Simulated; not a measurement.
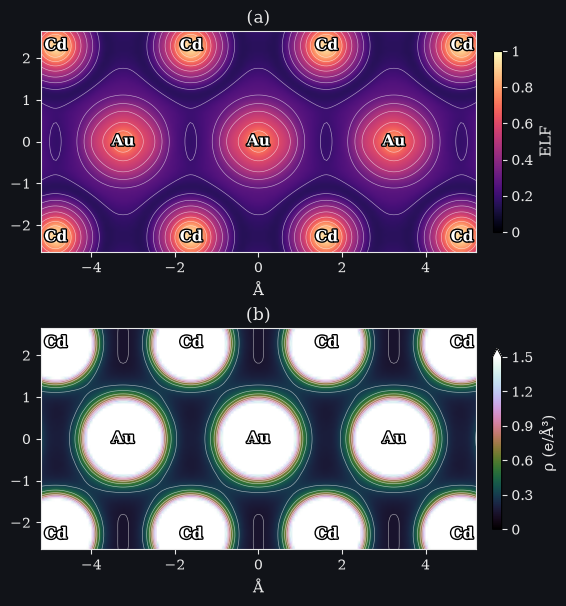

CdAu. (a) electron localisation function; (b) valence electron density on the (11̄0) plane of the conventional cell.

Space group Pm-3m; computed pressure about 10 GPa in this cell; computed without spin polarisation.

Computed with an electronic-structure code, DFT, PBEsol, PAW with the program's default frozen-core files, scalar-relativistic; relaxation of cell and atoms.

Core electrons are frozen (PAW), and the valence fields are smoothed inside the atomic spheres.

### What does the map show?

The plane passes through Cd and Au nuclei. Cd–Au (2.81 Å): the density is about 0.29 e/Å³ at the midpoint; the ELF is about 0.20 at the midpoint: no shared electron pair shows on this line. Between the atoms the lowest density in this plane is 0.14 e/Å³. The features right at Cd and Au lie inside the PAW spheres, where the map follows smoothed inner orbitals and isn't to be read closely.

Cost: the PBEsol relaxation behind this (2 atoms in its input) took 20 s (wall time) on one thread of Intel Xeon Platinum 8488C (Sapphire Rapids), with a peak memory of 0.47 GiB. The host was shared, so the time is rough. The program was a development build.
